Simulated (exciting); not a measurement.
# Core excitons at the Mg K edge of NaMgF3, part 3 of 3

Wanted: the near-edge spectrum and the bound core excitons at the Mg K edge of NaMgF3.

exciting sodium; X-ray absorption, core-level Bethe-Salpeter equation, exchange and statically screened direct term, Tamm-Dancoff, all-electron LAPW+lo LDA.

So far. Step 6 (Exchange alone): Maxima (height): 10.7 eV (0.85), 13.8 eV (0.50) and 17.3 eV (0.96). The spectrum is that of the independent-particle run within 1 %. Step 7 (Direct term alone): Maxima (height): 3.2 eV (0.88), 5.5 eV (1.00) and 11.5 eV (0.39). The spectrum is that of the singlet run within 1 %.

## (8) Another input

In this try the input is made faulty on purpose, to show what that does.

The input, input.xml:

```
<input>
  <title>NaMgF3</title>
  <structure speciespath="." autormt="false" epslat="1.0e-5">
    <crystal>
      <basevect>7.4660036711 0.0000000000 0.0000000000</basevect>
      <basevect>0.0000000000 7.4660036711 0.0000000000</basevect>
      <basevect>0.0000000000 0.0000000000 7.4660036711</basevect>
    </crystal>
    <species speciesfile="Mg.xml" rmt="2.099">
      <atom coord="0.5000000000 0.5000000000 0.5000000000"/>
    </species>
    <species speciesfile="Na.xml" rmt="2.207">
      <atom coord="0.0000000000 0.0000000000 0.0000000000"/>
    </species>
    <species speciesfile="F.xml" rmt="1.522">
      <atom coord="0.0000000000 0.5000000000 0.5000000000"/>
      <atom coord="0.5000000000 0.0000000000 0.5000000000"/>
      <atom coord="0.5000000000 0.5000000000 0.0000000000"/>
    </species>
  </structure>
  <groundstate do="skip" xctype="LDA_PW" ngridk="4 4 4" rgkmax="7" gmaxvr="14" nempty="8" swidth="0.001" maxscl="100" epsengy="1e-5"/>
  <xs xstype="BSE" ngridk="2 2 2" ngridq="2 2 2" vkloff="0 0 0" rgkmax="7" nempty="27" gqmax="3" lmaxapwwf="5" lmaxemat="2" broad="0.01654" tevout="true">
    <energywindow intv="45.472 47.089" points="440"/>
    <screening screentype="full" nempty="47"/>
    <BSE xas="true" xasspecies="1" xasatom="1" xasedge="K" bsetype="singlet" nstlxas="1 23"/>
    <qpointset>
      <qpoint>0 0 0</qpoint>
    </qpointset>
    <plan>
      <doonly task="xsgeneigvec"/>
      <doonly task="writepmatxs"/>
      <doonly task="scrgeneigvec"/>
      <doonly task="scrwritepmat"/>
      <doonly task="screen"/>
      <doonly task="scrcoulint"/>
      <doonly task="exccoulint"/>
    </plan>
  </xs>
</input>
```

The input, input.xml for the last start (plan only):

```
  <plan>
    <doonly task="bse"/>
  </plan>
```

Started as:

```console
> OMP_NUM_THREADS=1 mpirun -n 2 exciting
> OMP_NUM_THREADS=2 exciting
```

Numbers of over 12 decimals in the logs are rounded to 6 here.

The log of the run:

```text
| EXCITING SODIUM started for task xsgeneigvec ( 301)                          =
One-shot GS runs for BSE calculations
One-shot GS runs for k+qmt/2 grids
Info(xsgeneigvec): Generating eigenvectors for Q-point      1
Info(xsgeneigvec): Generation of eigenvectors finished
| EXCITING SODIUM started for task writepmatxs ( 320)                          =
Info(writepmatxs): Momentum matrix elements finished
| EXCITING SODIUM started for task scrgeneigvec ( 401)                         =
One-shot GS runs for BSE calculations
One-shot GS runs for k+qmt/2 grids
[...]
Info(setup_bse_block): Setting up RR part of hamiltonian
Info(setup_bse_block): Singlet spin state
Info(bse): Diagonalizing RR Hamiltonian (TDA)
Info(bse): Invoking Lapack routine ZHEEVR
       368 eigen solutions found in the interval:
         i1=       1 i2=     368
Info(bse): Writing excition energies and oscillator strengths to text file.
Info(makespectrum_dist): Making spectrum using formula for coupling with time reversed AR basis.
Info(makespectrum_dist): Using formalism for vanishing momentum transfer.
Info(writederived): Writing quantities derived from the macroscopic dielectric function.
Info(bselauncher): Spectrum finished for iqmt=  1
Info(bselauncher): All done for BSE type singlet
```

Run time: 2.2 min. Hardware: 2 MPI ranks of Arm Neoverse V1, shared host.

Wall time by task: xsgeneigvec 5.8 s, writepmatxs 3.7 s, scrgeneigvec 10 s, scrwritepmat 3.1 s, screen 18 s, scrcoulint 15 s, exccoulint 73 s, bse 0.78 s.

The input has a fault: a coarse mesh through the zone centre samples only symmetric points. In all it changes the k mesh from 4×4×4 to 2×2×2 and mesh offset from shifted to 0 0 0. The spectrum differs from the singlet run by 48 % r.m.s. The highest maximum lies at 6.4 eV (1.46), against 5.5 eV (1.00). The first bright state moves from -0.75 to 0.62 eV. The lowest bare transition of this run lies at 0.00 eV, against 0.35. A coarse mesh samples few band energies, and it inflates the long-range part of the attraction. Symmetric points repeat the same band energies.

```
E (eV)  first run  this run
  -3.0       0.02      0.02
  -2.0       0.04      0.03
  -1.0       0.08      0.05
   0.0       0.21      0.14
   1.0       0.33      0.27
   2.0       0.47      0.60
   3.0       0.85      0.57
   4.0       0.76      0.75
   5.0       0.85      0.43
   6.0       0.79      0.88
   7.0       0.63      0.71
   8.0       0.34      0.49
   9.0       0.25      0.55
  10.0       0.31      0.18
  11.0       0.36      0.26
  12.0       0.36      0.12
  13.0       0.33      0.27
  14.0       0.31      0.59
  15.0       0.22      0.18
  16.0       0.15      0.24
  17.0       0.09      0.06
  18.0       0.06      0.03
  19.0       0.05      0.02
  20.0       0.05      0.02
```

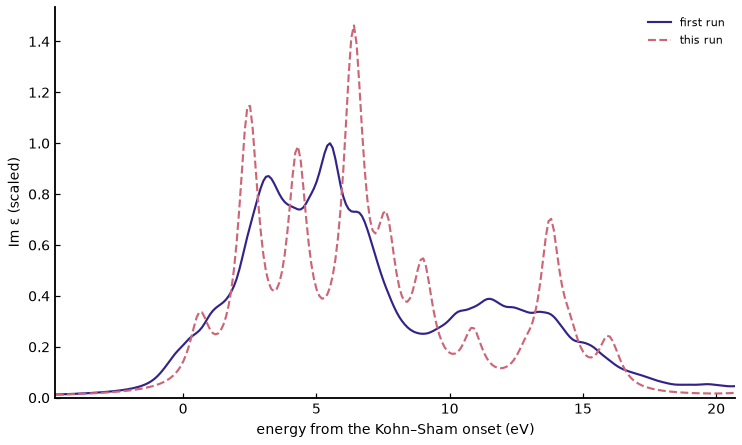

This run beside the first singlet run.

## (9) From independent particles to the full kernel

```
      level  curve passes 0.15 (eV)  highest maximum (eV)  its height
         IP                     6.9                  17.3        0.96
        RPA                     6.9                  17.3        0.96
direct only                    -0.4                   5.5        1.00
    singlet                    -0.4                   5.5        1.00
```

```
E (eV)    IP   RPA  direct only  singlet
  -3.0  0.00  0.00         0.02     0.02
  -2.0  0.01  0.01         0.04     0.04
  -1.0  0.01  0.01         0.08     0.08
   0.0  0.01  0.01         0.21     0.21
   1.0  0.01  0.01         0.33     0.33
   2.0  0.02  0.02         0.47     0.47
   3.0  0.04  0.04         0.86     0.85
   4.0  0.05  0.05         0.76     0.76
   5.0  0.10  0.10         0.85     0.85
   6.0  0.15  0.15         0.79     0.79
   7.0  0.16  0.16         0.63     0.63
   8.0  0.21  0.20         0.34     0.34
   9.0  0.29  0.29         0.25     0.25
  10.0  0.58  0.57         0.31     0.31
  11.0  0.81  0.81         0.36     0.36
  12.0  0.47  0.47         0.36     0.36
  13.0  0.47  0.47         0.33     0.33
  14.0  0.49  0.49         0.31     0.31
  15.0  0.46  0.45         0.22     0.22
  16.0  0.72  0.72         0.15     0.15
  17.0  0.91  0.91         0.09     0.09
  18.0  0.74  0.75         0.06     0.06
  19.0  0.48  0.49         0.05     0.05
  20.0  0.23  0.23         0.05     0.05
```

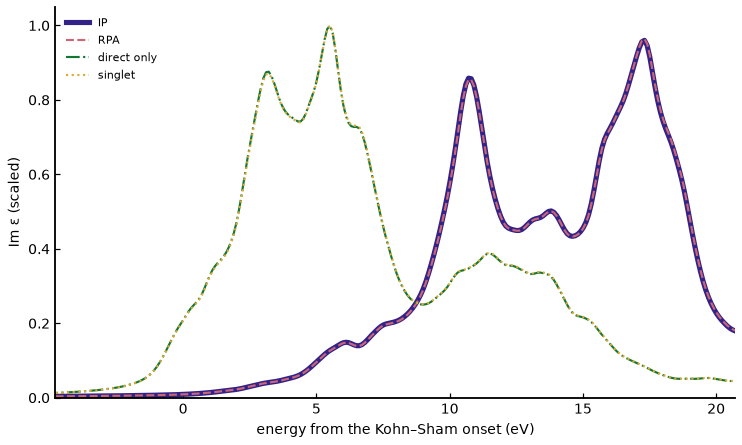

The spectrum at each level.

## (10) Results

```
absorber and edge   : Mg K, atom 1
surroundings        : 6 F at 1.98 Å (octahedral, site symmetry m-3m)
first bright state  : -0.75 eV from the Kohn–Sham onset, on this mesh
highest maximum     : 5.5 eV
cost of the BSE run : 25 min on 2 MPI ranks of Arm Neoverse V1, shared host; the last task ran on as many threads
```

In words: Is a core exciton bound? Yes on this mesh: the first bright state (over 5 % of the brightest) lies at -0.75 eV from the Kohn–Sham onset and at -1.10 eV from the lowest bare transition of its own mesh; weaker or dark states reach down to -1.87 eV. Exchange alone changes the independent-particle spectrum by 0.5 % r.m.s. Leaving exchange out of the full kernel changes the spectrum by 0.5 % r.m.s. With 64 k points the binding energies are rough, and fine structure above the first lines is partly noise of the mesh. The kernel cutoff is low for a compact core orbital, so the effect of exchange is a lower bound. The zero comes from the unshifted 4×4×4 ground-state mesh; it is exact only where the band minimum lies on that mesh. The Kohn–Sham onset, 1249 eV, is no photon energy (tabulated edge of the element: 1303 eV): the scale needs a rigid shift. Bands and screening come from semilocal DFT, whose small gap overscreens. Vibrations and energy-dependent lifetimes are left out. The structure is a Materials Project entry, computed there, and may be a hypothetical form.

[Banner, clock and machine lines of the logs are left out without a mark of their own.]

[Logs are printed without paths, hosts, clocks, repeated set-up lines and the standing remarks that a program may print on its own settings, such as how far it seeks lower states.]

[Hosts, paths, dates, database ids (printed as entryN), source tags and the programs' standing remarks are cut or masked in the printed files.]
